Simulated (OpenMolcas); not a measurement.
**Fe³⁺ among point charges: CASSCF levels and susceptibility**

How does a field of 6 point charges split the states of Fe³⁺, and what χT follows?

Method: state-averaged CASSCF, spin-orbit coupling by RASSI with atomic mean-field integrals. Code: OpenMolcas 26.06.

1 further run of the same task is left out (it didn't finish).

### 1 What is computed

* Species: Fe³⁺ (iron, Z = 26, 23 electrons)
* Basis: ANO-RCC-VTZP [6s5p3d2f1g], 59 functions
* Scalar Hamiltonian: DKH2, point nucleus
* Inactive shells: 1s 2s 2p 3s 3p
* Active space: 5 electrons in 5 orbitals (3d)
* Some configurations of this space: 3d⁵
* Orbitals: optimised for each spin and parity, averaged over all roots

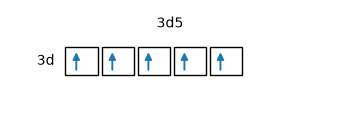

The shells outside the core, filled by Hund's rule for the drawing.

The ion sits among 6 point charges of -2.2 e arranged as a trigonal antiprism (D3d), 2.1 Å from the ion, with a polar angle of 66.2° against the regular 54.74°. The active orbitals were held to one l.

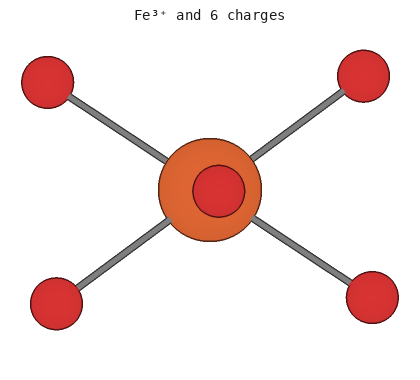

The ion and the point charges (red).

Each step is its own input file, run in one work folder so that later steps find the files of earlier ones. Labels, J, g values, rates, χT and fits are worked out afterwards by a script from the matrices that RASSI stores. The input lists half of the charges; inversion (Group=XYZ) makes the rest.

### 2 GATEWAY and SEWARD: basis and integrals

File a.inp:

```
&GATEWAY
Coord
1

Fe 0.0 0.0 0.0
Basis=ANO-RCC-VTZP
Group=XYZ
NoMove
AngMom=0.0 0.0 0.0
AMFI
XField
3 Angstrom 0
0.000000 1.921860 0.846436 -2.200000
1.664380 -0.960930 0.846436 -2.200000
1.664380 0.960930 -0.846436 -2.200000
&SEWARD
```

The log of the run:

```text
Basis set label: FE.ANO-RCC...6S5P3D2F1G.

      Electronic valence basis set:
      ------------------
      Associated Effective Charge  26.000000 au
      Associated Actual Charge     26.000000 au
      Nuclear Model: Point charge

      Shell  nPrim  nBasis  Cartesian Spherical Contaminant
         s      21       6        X
         p      15       5        X
         d      10       3                 X
         f       6       2                 X
         g       4       1                 X
                  Relativistic Douglas-Kroll-Hess integrals:
                    - DKH order of Hamiltonian: 2
                    - DKH order of Properties : 0
                  Atomic mean-field integrals
```

### 3 CASSCF: sextets of even parity, 1 root

File a.inp:

```
&RASSCF
FileOrb=start.orb
Symmetry=1
Spin=6
nActEl=5 0 0
Inactive=3 6
Ras2=5 0
CIRoot=1 1 1
SDav=1
CIMx=300
Iter=120 100
PrWF=0.3
OrbListing=Nothing
MaxOrb=0
SupSym
1
15 4 5 6 7 8 12 13 14 15 16 17 18 19 20 21
0
>>> COPY $Project.JobIph JOB001
```

start.orb holds the contracted functions of the basis, ordered by shell, or the orbitals of the step before.

The log of the run (excerpt; [...] marks lines left out):

```text
[...]
      Number of active orbitals                  5
[...]
      Spin quantum number                      2.5
[...]
      Active orbitals                            5   0
[...]
      Number of CSFs                             1
      Number of root(s) required                 1
[...]
      Convergence after 10 iterations
[...]
      Natural orbitals and occupation numbers for root  1
      sym 1:   1.000000   1.000000   1.000000   1.000000   1.000000
::    RASSCF root number  1 Total energy:  -1279.46879066
```

### 4 CASSCF: quartets of even parity, 24 roots

File a.inp:

```
&RASSCF
FileOrb=start.orb
Symmetry=1
Spin=4
nActEl=5 0 0
Inactive=3 6
Ras2=5 0
CIRoot=24 24 1
SDav=24
CIMx=300
Iter=120 100
PrWF=0.3
OrbListing=Nothing
MaxOrb=0
SupSym
1
15 4 5 6 7 8 12 13 14 15 16 17 18 19 20 21
0
>>> COPY $Project.JobIph JOB002
```

The log of the run (excerpt; [...] marks lines left out):

```text
[...]
      Number of active orbitals                  5
[...]
      Spin quantum number                      1.5
[...]
      Active orbitals                            5   0
[...]
      Number of CSFs                            24
      Number of root(s) required                24
[...]
      Convergence after  7 iterations
[...]
      Natural orbitals and occupation numbers for root  1
      sym 1:   1.323433   0.676567   1.000000   1.323435   0.676565
      Natural orbitals and occupation numbers for root  2
      sym 1:   1.090668   1.000111   1.505423   0.909332   0.494466
      Natural orbitals and occupation numbers for root  3
      sym 1:   0.880118   0.499960   1.502414   1.101906   1.015602
::    RASSCF root number  1 Total energy:  -1279.30802261
::    RASSCF root number  2 Total energy:  -1279.30776039
::    RASSCF root number  3 Total energy:  -1279.30776039
[...]
::    RASSCF root number 21 Total energy:  -1279.17709525
::    RASSCF root number 22 Total energy:  -1279.17652551
::    RASSCF root number 23 Total energy:  -1279.16900883
::    RASSCF root number 24 Total energy:  -1279.16900882
```

### 5 CASSCF: doublets of even parity, 75 roots

File a.inp:

```
&RASSCF
FileOrb=start.orb
Symmetry=1
Spin=2
nActEl=5 0 0
Inactive=3 6
Ras2=5 0
CIRoot=75 75 1
SDav=75
CIMx=300
Iter=120 100
PrWF=0.3
OrbListing=Nothing
MaxOrb=0
SupSym
1
15 4 5 6 7 8 12 13 14 15 16 17 18 19 20 21
0
>>> COPY $Project.JobIph JOB003
```

The log of the run (excerpt; [...] marks lines left out):

```text
[...]
      Number of active orbitals                  5
[...]
      Spin quantum number                      0.5
[...]
      Active orbitals                            5   0
[...]
      Number of CSFs                            75
      Number of root(s) required                75
[...]
      Convergence after  7 iterations
[...]
      Natural orbitals and occupation numbers for root  1
      sym 1:   1.442512   0.540777   1.033422   1.442512   0.540777
      Natural orbitals and occupation numbers for root  2
      sym 1:   0.587882   0.622717   1.372248   1.078904   1.338248
      Natural orbitals and occupation numbers for root  3
      sym 1:   1.078114   0.613839   1.339110   1.372211   0.596725
::    RASSCF root number  1 Total energy:  -1279.23550127
::    RASSCF root number  2 Total energy:  -1279.23441573
::    RASSCF root number  3 Total energy:  -1279.23441573
[...]
::    RASSCF root number 27 Total energy:  -1279.18551994
::    RASSCF root number 28 Total energy:  -1279.18551994
::    RASSCF root number 29 Total energy:  -1279.18466168
::    RASSCF root number 30 Total energy:  -1279.18466167
```

### 6 RASSI: spin-orbit coupling between the states

File a.inp:

```
&RASSI
NrOfJobIphs=3 1 24 75
1
1 2 3 4 5 6 7 8 9 10 11 12 13 14 15 16 17 18 19 20 21 22 23 24
1 2 3 4 5 6 7 8 9 10 11 12 13 14 15 16 17 18 19 20 21 22 23 24 25 26 27
28 29 30 31 32 33 34 35 36 37 38 39 40 41 42 43 44 45 46 47 48 49 50 51
52 53 54 55 56 57 58 59 60 61 62 63 64 65 66 67 68 69 70 71 72 73 74 75
IphNames
JOB001
JOB002
JOB003
EJob
SpinOrbit
DIPRint=1.0
SOCoupling=1000.0
Subsets=2
Property=9
'ANGMOM' 1 'ANGMOM' 2 'ANGMOM' 3 'MLTPL  1' 1 'MLTPL  1' 2 'MLTPL  1' 3
'AMFI' 1 'AMFI' 2 'AMFI' 3
SOProperty=3
'ANGMOM' 1 'ANGMOM' 2 'ANGMOM' 3
```

The log of the run:

```text
SPIN-FREE ENERGIES:
  (Shifted by EMIN (a.u.) =      -1279.4687906599)

 SF State       Relative EMIN(au)   Rel lowest level(eV)    D:o, cm**(-1)      L_eff

     1             0.0000000000        0.0000000000              0.0000         0.0
     2             0.1607680521        4.3747215618          35284.5090         3.8
     3             0.1610302650        4.3818567376          35342.0580         3.8
     4             0.1610302710        4.3818569004          35342.0594         3.8
     5             0.1635919979        4.4515650413          35904.2934         3.9
     6             0.1666146975        4.5338168871          36567.6993         4.0
     7             0.1666146983        4.5338169101          36567.6995         4.0
     8             0.1688778837        4.5954013205          37064.4113         4.0
     9             0.1691643090        4.6031953507          37127.2744         3.9
    10             0.1691643102        4.6031953829          37127.2746         3.9
    11             0.1845615382        5.0221753024          40506.5756         2.0
    12             0.1845615402        5.0221753552          40506.5760         2.0
    13             0.1999316362        5.4404169755          43879.9222         1.4
    14             0.2015513903        5.4844927311          44235.4171         2.2
    15             0.2015513936        5.4844928192          44235.4178         2.2
    16             0.2101448929        5.7183338473          46121.4729         2.0
    17             0.2214765718        6.0266845402          48608.4890         1.8
    18             0.2214765718        6.0266845402          48608.4890         1.8
    26             0.2332893850        6.3481275628          51201.1018         5.8
    27             0.2343749303        6.3776667552          51439.3514         5.8
    28             0.2343749344        6.3776668662          51439.3523         5.8
    29             0.2357163322        6.4141681609          51733.7551         5.8
    30             0.2366822622        6.4404524546          51945.7522         5.9
    31             0.2366822631        6.4404524781          51945.7524         5.9
    32             0.2371503677        6.4531902551          52048.4895         5.9
    33             0.2371503718        6.4531903649          52048.4904         5.9
    34             0.2382492301        6.4830918244          52289.6620         5.9
    35             0.2382492313        6.4830918556          52289.6622         5.9
    36             0.2385353757        6.4908782424          52352.4637         5.9
    37             0.2394363524        6.5153950654          52550.2052         5.9
    38             0.2402248935        6.5368523636          52723.2700         5.9
    39             0.2613042023        7.1104495770          57349.6435         3.0
    40             0.2613941628        7.1128975276          57369.3875         3.0
    41             0.2613941714        7.1128977605          57369.3894         3.0
    42             0.2660590308        7.2398350510          58393.2077         2.7
    43             0.2660590316        7.2398350741          58393.2079         2.7
    44             0.2716444924        7.3918232054          59619.0748         3.5
    45             0.2730056900        7.4288632790          59917.8232         3.2
    46             0.2773126184        7.5460607712          60863.0847         3.6
    47             0.2786287486        7.5818744977          61151.9419         4.5
Eigenvalues of complex Hamiltonian:
   -----------------------------------
  (Shifted by EMIN (a.u.) =      -1279.4687906599)

 SO State       Relative EMIN(au)   Rel lowest level(eV)    D:o, cm**(-1)     J-value

     1            -0.0001258164        0.0000000000              0.0000         2.5
     2            -0.0001258164        0.0000000000              0.0000         2.5
     3            -0.0001250256        0.0000215191              0.1736         2.1
     4            -0.0001250256        0.0000215191              0.1736         2.1
     5            -0.0001234476        0.0000644576              0.5199         1.2
     6            -0.0001234476        0.0000644576              0.5199         1.2
     7             0.1602335162        4.3635997374          35194.8054         3.5
     8             0.1602335162        4.3635997374          35194.8054         3.5
     9             0.1603010649        4.3654378308          35209.6306         3.8
    10             0.1603010649        4.3654378308          35209.6306         3.8
    11             0.1604018817        4.3681811953          35231.7574         3.9
    12             0.1604018817        4.3681811953          35231.7574         3.9
    13             0.1608527281        4.3804493496          35330.7067         2.9
    14             0.1608527281        4.3804493496          35330.7067         2.9
    15             0.1611105938        4.3874662346          35387.3017         3.7
    16             0.1611105938        4.3874662346          35387.3017         3.7
    17             0.1614966709        4.3979719258          35472.0358         3.1
    18             0.1614966709        4.3979719258          35472.0358         3.1
    19             0.1635152351        4.4528998584          35915.0595         3.1
    20             0.1635152351        4.4528998584          35915.0595         3.1
    21             0.1635388127        4.4535414371          35920.2341         3.0
    22             0.1635388127        4.4535414371          35920.2341         3.0
    23             0.1659221582        4.5183955717          36443.3180         3.6
    24             0.1659221582        4.5183955717          36443.3180         3.6
    25             0.1662979566        4.5286215659          36525.7962         3.9
    26             0.1662979566        4.5286215659          36525.7962         3.9
    27             0.1666504801        4.5382142208          36603.1662         3.9
    28             0.1666504801        4.5382142208          36603.1662         3.9
    29             0.1670069756        4.5479149568          36681.4079         3.7
    30             0.1670069756        4.5479149568          36681.4079         3.7
    31             0.1687412106        4.5951058939          37062.0285         4.6
    32             0.1687412106        4.5951058939          37062.0285         4.6
    33             0.1687778930        4.5961040727          37070.0793         4.2
    34             0.1687778930        4.5961040727          37070.0793         4.2
    35             0.1689318227        4.6002927135          37103.8630         2.4
    36             0.1689318227        4.6002927135          37103.8630         2.4
    37             0.1690299413        4.6029626576          37125.3976         2.6
    38             0.1690299413        4.6029626576          37125.3976         2.6
    39             0.1690871911        4.6045205042          37137.9624         2.7
    40             0.1690871911        4.6045205042          37137.9624         2.7
    41             0.1691035715        4.6049662368          37141.5575         2.4
Weights of the five most important spin-orbit-free states for each spin-orbit state.

 SO State  Total energy (au)           Spin-free states, spin, and weights
 -------------------------------------------------------------------------------------------------------
    1        -0.000126       1 2.5  0.9993   13 1.5  0.0003   12 1.5  0.0001   11 1.5  0.0001    2 1.5  0.0000
    2        -0.000126       1 2.5  0.9993   13 1.5  0.0003   11 1.5  0.0001   12 1.5  0.0001    2 1.5  0.0000
    3        -0.000125       1 2.5  0.9994   13 1.5  0.0002   11 1.5  0.0001   12 1.5  0.0001   17 1.5  0.0001
    4        -0.000125       1 2.5  0.9994   13 1.5  0.0002   11 1.5  0.0001   12 1.5  0.0001   17 1.5  0.0001
    5        -0.000123       1 2.5  0.9994   11 1.5  0.0002   12 1.5  0.0002   17 1.5  0.0001   18 1.5  0.0001
    6        -0.000123       1 2.5  0.9994   12 1.5  0.0002   11 1.5  0.0002   18 1.5  0.0001   17 1.5  0.0001
    7         0.160234       3 1.5  0.4837    4 1.5  0.4837    2 1.5  0.0255    9 1.5  0.0012   10 1.5  0.0012
    8         0.160234       3 1.5  0.4837    4 1.5  0.4837    2 1.5  0.0255    9 1.5  0.0012   10 1.5  0.0012
    9         0.160301       2 1.5  0.5792    3 1.5  0.1933    4 1.5  0.1933    5 1.5  0.0304   10 1.5  0.0004
   10         0.160301       2 1.5  0.5792    3 1.5  0.1933    4 1.5  0.1933    5 1.5  0.0304   10 1.5  0.0004
   11         0.160402       2 1.5  0.7603    4 1.5  0.1157    3 1.5  0.1157    5 1.5  0.0050   39 0.5  0.0004
   12         0.160402       2 1.5  0.7603    4 1.5  0.1157    3 1.5  0.1157    5 1.5  0.0050   39 0.5  0.0004
```

These steps took 16 s in all on 1 thread, shared host.

States without spin-orbit coupling:

| state | degeneracy | E (cm-1) | free-ion L (%) |
| --- | --- | --- | --- |
| 6A1 | 1 | 0 | S (100) |
| 4A2 | 1 | 35285 | G (88) |
| 4E | 2 | 35342 | G (85) |
| 4A1 | 1 | 35904 | G (95) |
| 4E | 2 | 36568 | G (97) |
| 4A1 | 1 | 37064 | G (100) |
| 4E | 2 | 37127 | G (93) |
| 4E | 2 | 40507 | P (52) |
| 4A2 | 1 | 43880 | P (92) |
| 4E | 2 | 44235 | D (88) |
| 4A1 | 1 | 46121 | D (99) |
| 4E | 2 | 48608 | D (60) |
| 2A1 | 1 | 51201 | I (86) |
| 2E | 2 | 51439 | I (87) |
| 2A2 | 1 | 51734 | I (90) |
| 2E | 2 | 51946 | I (93) |
| 2E | 2 | 52048 | I (93) |
| 2E | 2 | 52290 | I (96) |
| 2A1 | 1 | 52352 | I (97) |
| 2A2 | 1 | 52550 | I (95) |
| 2A1 | 1 | 52723 | I (97) |
| 2A1 | 1 | 57350 | D (50) |
| 2E | 2 | 57369 | D (53) |
| 2E | 2 | 58393 | D (66) |

With spin-orbit coupling:

| E (cm-1) | Degeneracy | Label | 2S+1 | g |
| --- | --- | --- | --- | --- |
| 0.0 | 2 | E1/2 | 6 | 2.00 6.01 6.01 |
| 0.2 | 2 | E3/2 | 6 | 0.00 0.00 6.01 |
| 0.5 | 2 | E1/2 | 6 | 0.00 0.00 10.01 |
| 35195 | 2 | E1/2 | 4 | 0.22 0.22 2.70 |
| 35210 | 2 | E3/2 | 4 | 0.00 0.00 1.72 |
| 35232 | 2 | E1/2 | 4 | 0.28 4.92 4.92 |
| 35331 | 2 | E3/2 | 4 | 0.00 0.00 1.41 |
| 35387 | 2 | E1/2 | 4 | 1.49 3.73 3.73 |
| 35472 | 2 | E1/2 | 4 | 2.01 2.01 6.24 |
| 35915 | 2 | E1/2 | 4 | 2.66 3.38 3.38 |
| 35920 | 2 | E3/2 | 4 | 0.00 0.00 7.75 |
| 36443 | 2 | E1/2 | 4 | 0.75 0.75 3.12 |
| 36526 | 2 | E1/2 | 4 | 0.80 1.34 1.34 |
| 36603 | 2 | E3/2 | 4 | 0.00 0.00 4.74 |
| 36681 | 2 | E1/2 | 4 | 0.00 0.00 8.80 |
| 37062 | 2 | E1/2 | 4 | 2.00 4.71 4.71 |
| 37070 | 2 | E3/2 | 4 | 0.00 0.00 6.02 |
| 37104 | 2 | E1/2 | 4 | 0.79 1.54 1.54 |
| 37125 | 2 | E1/2 | 4 | 1.43 1.43 3.24 |
| 37138 | 2 | E3/2 | 4 | 0.00 0.00 7.99 |
| 37142 | 2 | E1/2 | 4 | 0.01 0.01 11.79 |
| 40072 | 2 | E1/2 | 4 | 0.46 0.46 3.56 |
| 40308 | 2 | E1/2 | 4 | 0.25 0.25 0.36 |
| 40571 | 2 | E3/2 | 4 | 0.00 0.00 4.27 |

The table of states holds 24 of 67 computed; the rest, higher up, is left out. Principal g values are given for doublets only; a zero marks a field direction without first-order Zeeman splitting.

Powder χT (cm³ K/mol): 4.38 at 2 K, 4.38 at 5 K, 4.39 at 10 K, 4.39 at 20 K, 4.39 at 50 K, 4.39 at 100 K, 4.39 at 150 K, 4.39 at 200 K, 4.39 at 250 K, 4.39 at 300 K.

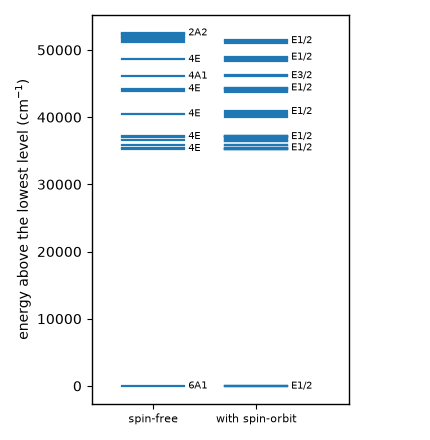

The states in the field without (left) and with (right) spin-orbit coupling.

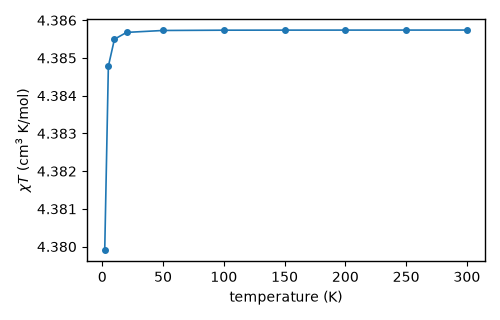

χT against temperature.

Orbitals of the lowest block (energies include the constant potential of the surroundings):

| shell | space | energy (hartree) | mean occupation | ⟨r²⟩ (bohr²) |
| --- | --- | --- | --- | --- |
| 1s | inactive | -261.7353 | 2.000 | 0.00455 |
| 2s | inactive | -30.5150 | 2.000 | 0.0831 |
| 2p | inactive | -25.5841 | 6.000 | 0.0677 |
| 3s | inactive | -2.2888 | 2.000 | 0.752 |
| 3p | inactive | -0.7882 | 6.000 | 0.845 |
| 3d | RAS2 |  | 5.000 | 1.21 |

### 7 Results

| quantity | value |
| --- | --- |
| method | CASSCF |
| spin-free ground state | 6A1, 1-fold in its orbital part |
| lowest level | 2-fold E1/2, g = 2.00, 6.01, 6.01 |
| next level | 0.2 cm⁻¹ |
| χT at 300 K | 4.39 cm³ K/mol |
| effective moment at 300 K | 5.92 μB |

**Reading.** The spin-free ground state (6A1) comes to 100 % from free-ion S terms and keeps the highest spin of the shell. χT at 300 K is 4.39, against 4.39 cm³ K/mol for the spin alone, as a half-filled shell (L = 0) has no orbital moment. An active space of the d shell alone favours high spin; real ions in strong fields can be low spin. The field of point charges can differ much from that of real complexes. With metal d orbitals alone active, the gaps between spin states are rough; where two lie within a few thousand cm-1, their order is open. Point charges carry no covalency, so the field is a model and not that of real ligands.
